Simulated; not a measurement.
## PtS₂: a changed input and its effect

System: PtS₂ (slab, 6 atoms in the cell).
Method of run 1: DFT PBE+D3(BJ), scalar-relativistic, plane waves, PAW, no spin polarisation.

The structure derives from an entry of the Crystallography Open Database. The input holds or restrains some coordinates. Text and figures count atoms from 1; the logs count them from 0 in places.

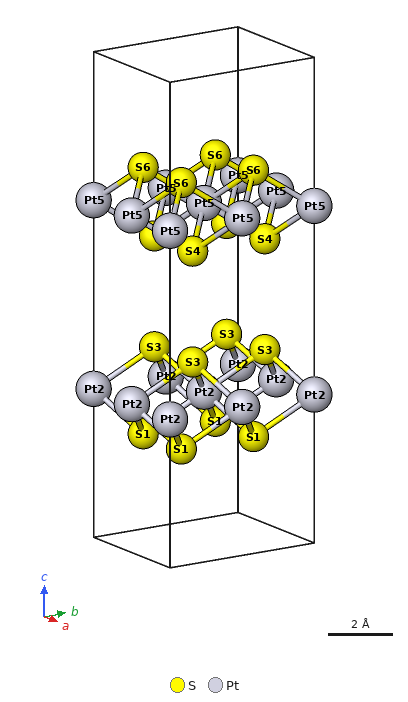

**Figure 1.** The starting structure (ball-and-stick view of the 2 × 2 repeat of the cell, with the vacuum cut short, seen slightly off an axis; atoms are numbered from 1 in the order of the input).

The input, run 1:
```yaml
crystal:
  lattice:
    - [3.5414392908, 0.0, 0.0]
    - [-1.7707196454, 3.0669763918, 0.0]
    - [0.0, 0.0, 22.4671527902]
  atoms:
    - { symbol: S, position: [0.6666666667, 0.3333333333, 0.2002924021] }
    - { symbol: Pt, position: [0.0, 0.0, 0.2555636778] }
    - { symbol: S, position: [0.3333333333, 0.6666666667, 0.3108349536] }
    - { symbol: S, position: [0.3333333333, 0.6666666667, 0.4684428193] }
    - { symbol: Pt, position: [1.0, 1.0, 0.5237140951] }
    - { symbol: S, position: [0.6666666667, 0.3333333333, 0.5789853709] }
basis:
  ecutwfc: 420
kpoints:
  mp_grid: { grid: [9, 9, 1] }
hamiltonian:
  xc: pbe
  dispersion: d3bj
scf:
  occupations: { method: gaussian, width: 0.05 }
output:
  forces: true
  eigenvalues: true
relax:
  adjacent_minimum: "off"
  f_tol: 0.003
  max_steps: 20
  constraints: [{ site: 0 }, { sites: [1, 2, 3, 4, 5], fix: xy }]
efield:
  axis: 3
  dipole_correction: true
  ramp_width: 0.04
```

Command:
```bash
dft run input.yaml --threads 1 --pin off --max-ram 3072MiB --backend cpu --events-out ev --progress --plain --runs-dir out
```

Hardware: 1 thread of Intel Xeon (Sapphire Rapids), 32 GiB of memory available, shared host.

Output, shortened to warnings, some set-up lines, iterations and results (run 1):
```
Basis set: ecut = 420 eV, 4713 PW (Γ), exchange–correlation on 48×48×320 points (8 copies of the dense FFT grid, shifted against one another)
Symmetry: 6 space group operations
k-points: 12 of 81 (time reversal used)
Initial density: superposition of atomic densities (neutral atoms: chi_scale 0, normalization atom), corrected by the library's trained network
[...]
SCF iter   1: F=—  HF=-28658.326749 eV  |F-HF|=—  |Δ(HF+E_count)|=         —  Δρ=1.92e-3  dr2=2.60e-2  ethr=1.77e-3  p=-0.000 e·Å  D=-1.24e-6 V/Å  ΔV_dip=0.00 eV  …
SCF iter   2: F=—  HF=-28658.327480 eV  |F-HF|=—  |Δ(HF+E_count)|=   7.31e-4  Δρ=1.33e-3  dr2=1.18e-2  ethr=4.33e-5  p=0.000 e·Å  D=5.62e-5 V/Å  ΔV_dip=-0.00 eV  …
SCF iter   3: F=—  HF=-28658.326849 eV  |F-HF|=—  |Δ(HF+E_count)|=   6.31e-4  Δρ=7.20e-4  dr2=2.16e-3  ethr=1.97e-5  p=-0.000 e·Å  D=-4.52e-5 V/Å  ΔV_dip=0.00 eV  …
SCF iter   4: F=—  HF=-28658.327035 eV  |F-HF|=—  |Δ(HF+E_count)|=   1.86e-4  Δρ=2.45e-4  dr2=3.19e-4  ethr=3.61e-6  p=0.000 e·Å  D=2.68e-5 V/Å  ΔV_dip=-0.00 eV  …
SCF iter   5: F=—  HF=-28658.327051 eV  |F-HF|=—  |Δ(HF+E_count)|=   1.59e-5  Δρ=1.01e-4  dr2=4.36e-5  ethr=5.32e-7  p=-0.000 e·Å  D=-1.37e-5 V/Å  ΔV_dip=0.00 eV  …
[... 19 lines ...]
SCF iter   4: F=—  HF=-28658.327216 eV  |F-HF|=—  |Δ(HF+E_count)|=   7.09e-6  Δρ=9.73e-6  dr2=1.91e-7  ethr=3.49e-8  p=0.000 e·Å  D=3.84e-6 V/Å  ΔV_dip=-0.00 eV  …
SCF iter   5: F=—  HF=-28658.327271 eV  |F-HF|=—  |Δ(HF+E_count)|=   5.50e-5  Δρ=4.09e-6  dr2=7.70e-8  ethr=3.18e-10  p=0.000 e·Å  D=1.55e-5 V/Å  ΔV_dip=-0.00 eV  …
SCF iter   6: F=-28658.327271 eV  HF=-28658.327271 eV  |F-HF|=1.34e-9  |Δ(HF+E_count)|=   9.23e-9  Δρ=1.32e-6  dr2=7.15e-9  ethr=1.50e-11  p=0.000 e·Å  D=5.87e-6 V/Å  …
SCF 3 converged in 6 iterations: F = -28658.327271 eV  dr2 = 7.15e-9
relax step   3: F+E_penalty+E_count = -28658.32727128 eV  Δ(F+E_penalty+E_count) = -1.886e-6 eV  max|allowed force component| = 1.134e-3 eV/Å  Δτ_max = 0.0035 Å  (6 SCF …
SCF converged after 6 iterations
Free energy (F): -28658.327271 eV
Harris-Foulkes:  -28658.327271 eV  (|F-HF|=1.34e-9)
Internal energy: -28658.327271 eV  (E = F + TS)
E sigma→0 (E₀):  -28658.327271 eV
Fermi energy:    2.047929 eV
Dipole field:    D = 0.000024 V/Å  (p = 0.000033 e·Å, saw-weighted, corrected)
Work function:   Φ+ = 5.3552 eV   Φ− = 5.3557 eV
Levels:          The Fermi level and band energies are counted from a zero that moves with the ramp; work functions are not
--- Per-component energies (eV) ---
  E_band       = -1171.687246
  E_kinetic    = 1699.760744
  E_local      = -37184.565029  (includes V_loc(G=0)·N_el)
  E_nonlocal   = 510.338406
  E_hartree    = 17676.381635
  E_xc         = -911.459641
  E_vxc        = -954.694998  (∫ρ·V_xc dr)
  E_paw        = -21307.729762  (= ΣΔE_a)
  E_vpaw       = -595.293131  (= ΣTr[D̂ρ^β])
  E_aug_tail   = 0.000387  (compensation charges beyond the density's cutoff)
  E_efield     = 0.000000  (sawtooth field / dipole correction)
  E_vefield    = 0.000011  (∫n·V_field dr)
  E_ewald      = 10860.821953
  E_disp       = -1.875964  (pairwise vdW)
  E_smearing   = -0.000000  (= −TS)
  E_closure    = -0.000000  (closes the sum)
  Σ components = -28658.327271   (vs F -28658.327271, Δ=0.00e0)
--- Forces (eV/Å), atoms counted from 1 ---
  atom   1  S     -0.00000000     0.00000000     0.00117089
  atom   2  Pt    -0.00000000     0.00000000    -0.00073290
  atom   3  S      0.00000000     0.00000000    -0.00096754
  atom   4  S     -0.00000000     0.00000000     0.00113371
  atom   5  Pt     0.00000000     0.00000000     0.00040228
  atom   6  S      0.00000000     0.00000000    -0.00096434
  max |Σ_I F_I| component: 4.21e-5 eV/Å
--- Relaxed structure (3 steps of the walk, 3 accepted, 0 SCFs on fresh bases) ---
  F+E_penalty+E_count = -28658.32727128 eV   max|allowed force component| = 1.134e-3 eV/Å
  atoms:
    - { symbol: S, position: [0.6666666666666666, 0.33333333333333326, 0.20029240209999996] }
    - { symbol: Pt, position: [0.0, 0.0, 0.2555952713806492] }
    - { symbol: S, position: [0.33333333333333326, 0.6666666666666665, 0.3107155494805704] }
    - { symbol: S, position: [0.33333333333333326, 0.6666666666666665, 0.4679181410233833] }
    - { symbol: Pt, position: [1.0, 0.9999999999999999, 0.5230393027924108] }
    - { symbol: S, position: [0.6666666666666666, 0.33333333333333326, 0.5783411719772252] }
```

For run 2 the input was changed thus:
```diff
-basis:
-  ecutwfc: 420
-  f_tol: 0.003
+  f_tol: 0.005
+  max_displacement: 0.05
+accuracy: medium
```

Predict how the results change.

The energy doesn't change within 0.01 meV per atom. The SCF takes 19 iterations over all geometry steps against 23.

Output, shortened to warnings, some set-up lines, iterations and results (run 2):
```
Basis set: ecut = 420 eV, 4713 PW (Γ), exchange–correlation on 48×48×320 points (8 copies of the dense FFT grid, shifted against one another)
Symmetry: 6 space group operations
k-points: 12 of 81 (time reversal used)
Initial density: superposition of atomic densities (neutral atoms: chi_scale 0, normalization atom), corrected by the library's trained network
[...]
SCF iter   1: F=—  HF=-28658.326749 eV  |F-HF|=—  |Δ(HF+E_count)|=         —  Δρ=1.92e-3  dr2=2.60e-2  ethr=1.77e-3  p=-0.000 e·Å  D=-1.24e-6 V/Å  ΔV_dip=0.00 eV  …
SCF iter   2: F=—  HF=-28658.327480 eV  |F-HF|=—  |Δ(HF+E_count)|=   7.31e-4  Δρ=1.33e-3  dr2=1.18e-2  ethr=4.33e-5  p=0.000 e·Å  D=5.62e-5 V/Å  ΔV_dip=-0.00 eV  …
SCF iter   3: F=—  HF=-28658.326849 eV  |F-HF|=—  |Δ(HF+E_count)|=   6.31e-4  Δρ=7.20e-4  dr2=2.16e-3  ethr=1.97e-5  p=-0.000 e·Å  D=-4.52e-5 V/Å  ΔV_dip=0.00 eV  …
SCF iter   4: F=—  HF=-28658.327035 eV  |F-HF|=—  |Δ(HF+E_count)|=   1.86e-4  Δρ=2.45e-4  dr2=3.19e-4  ethr=3.61e-6  p=0.000 e·Å  D=2.68e-5 V/Å  ΔV_dip=-0.00 eV  …
SCF iter   5: F=—  HF=-28658.327123 eV  |F-HF|=—  |Δ(HF+E_count)|=   8.87e-5  Δρ=1.01e-4  dr2=4.37e-5  ethr=5.32e-7  p=-0.000 e·Å  D=-1.37e-5 V/Å  ΔV_dip=0.00 eV  …
[... 15 lines ...]
relax step   2: F+E_penalty+E_count = -28658.32726939 eV  Δ(F+E_penalty+E_count) = -1.343e-4 eV  max|allowed force component| = 4.799e-3 eV/Å  Δτ_max = 0.0118 Å  (8 SCF …
SCF iter   1: F=—  HF=-28658.327293 eV  |F-HF|=—  |Δ(HF+E_count)|=         —  Δρ=1.35e-6  dr2=7.08e-9  ethr=1.21e-11  p=0.000 e·Å  D=6.82e-6 V/Å  ΔV_dip=-0.00 eV  …
SCF iter   2: F=-28658.327269 eV  HF=-28658.327269 eV  |F-HF|=1.03e-8  |Δ(HF+E_count)|=   2.33e-5  Δρ=1.00e-6  dr2=8.28e-9  ethr=1.18e-11  p=0.000 e·Å  D=1.15e-5 V/Å  …
SCF 3 converged in 2 iterations: F = -28658.327269 eV  dr2 = 8.28e-9
relax step   3: F+E_penalty+E_count = -28658.32726939 eV  Δ(F+E_penalty+E_count) = +8.691e-9 eV  max|allowed force component| = 4.802e-3 eV/Å  Δτ_max = 0.0000 Å  (2 SCF …
SCF converged after 2 iterations
Free energy (F): -28658.327269 eV
Harris-Foulkes:  -28658.327269 eV  (|F-HF|=1.03e-8)
Internal energy: -28658.327269 eV  (E = F + TS)
E sigma→0 (E₀):  -28658.327269 eV
Fermi energy:    2.047197 eV
Dipole field:    D = -0.000062 V/Å  (p = -0.000083 e·Å, saw-weighted, corrected)
Work function:   Φ+ = 5.3569 eV   Φ− = 5.3555 eV
Levels:          The Fermi level and band energies are counted from a zero that moves with the ramp; work functions are not
--- Per-component energies (eV) ---
  E_band       = -1171.718473
  E_kinetic    = 1699.779294
  E_local      = -37161.570031  (includes V_loc(G=0)·N_el)
  E_nonlocal   = 510.335664
  E_hartree    = 17664.865286
  E_xc         = -911.466728
  E_vxc        = -954.704424  (∫ρ·V_xc dr)
  E_paw        = -21307.730375  (= ΣΔE_a)
  E_vpaw       = -595.294085  (= ΣTr[D̂ρ^β])
  E_aug_tail   = 0.000388  (compensation charges beyond the density's cutoff)
  E_efield     = 0.000000  (sawtooth field / dipole correction)
  E_vefield    = -0.000021  (∫n·V_field dr)
  E_ewald      = 10849.334706
  E_disp       = -1.875473  (pairwise vdW)
  E_smearing   = -0.000000  (= −TS)
  E_closure    = -0.000000  (closes the sum)
  Σ components = -28658.327269   (vs F -28658.327269, Δ=0.00e0)
--- Forces (eV/Å), atoms counted from 1 ---
  atom   1  S      0.00000000     0.00000000    -0.00200255
  atom   2  Pt     0.00000000     0.00000000     0.00191191
  atom   3  S      0.00000000     0.00000000     0.00098261
  atom   4  S      0.00000000     0.00000000    -0.00264561
  atom   5  Pt     0.00000000    -0.00000000    -0.00305234
  atom   6  S     -0.00000000     0.00000000     0.00480225
  max |Σ_I F_I| component: 3.73e-6 eV/Å
--- Relaxed structure (3 steps of the walk, 3 accepted, 0 SCFs on fresh bases) ---
  F+E_penalty+E_count = -28658.32726939 eV   max|allowed force component| = 4.802e-3 eV/Å
  atoms:
    - { symbol: S, position: [0.6666666666666666, 0.33333333333333326, 0.20029240209999996] }
    - { symbol: Pt, position: [0.0, 0.0, 0.25558213123462625] }
    - { symbol: S, position: [0.33333333333333326, 0.6666666666666665, 0.3107019549151432] }
    - { symbol: S, position: [0.33333333333333326, 0.6666666666666665, 0.46807233661217856] }
    - { symbol: Pt, position: [1.0, 0.9999999999999999, 0.5231871366983095] }
    - { symbol: S, position: [0.6666666666666666, 0.33333333333333326, 0.5784663795621364] }
```

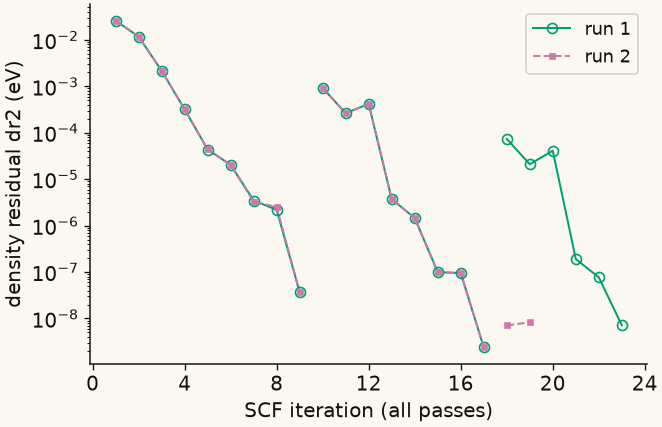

**Figure 2.** Convergence of the two runs: density residual dr2 against the SCF iteration. A break in a curve parts two SCF passes. Run 1 takes 23 iterations in all, and run 2 takes 19.

The two runs side by side:

| quantity | run 1 | run 2 |
| --- | --- | --- |
| outcome | converged | converged |
| free energy per atom (eV) | −4776.3879 | −4776.3879 |
| gap on the mesh (eV) | 1.39 | 1.39 |
| work function (eV) | 5.36 | – |
| largest force (eV/Å) | 0.001 | 0.005 |
| SCF iterations | 23 | 19 |
| irreducible k-points | 12 | 12 |
| wall time (shared host) | 17 s | 14 s |

For both runs: Spin–orbit coupling is left out, which matters for Pt.
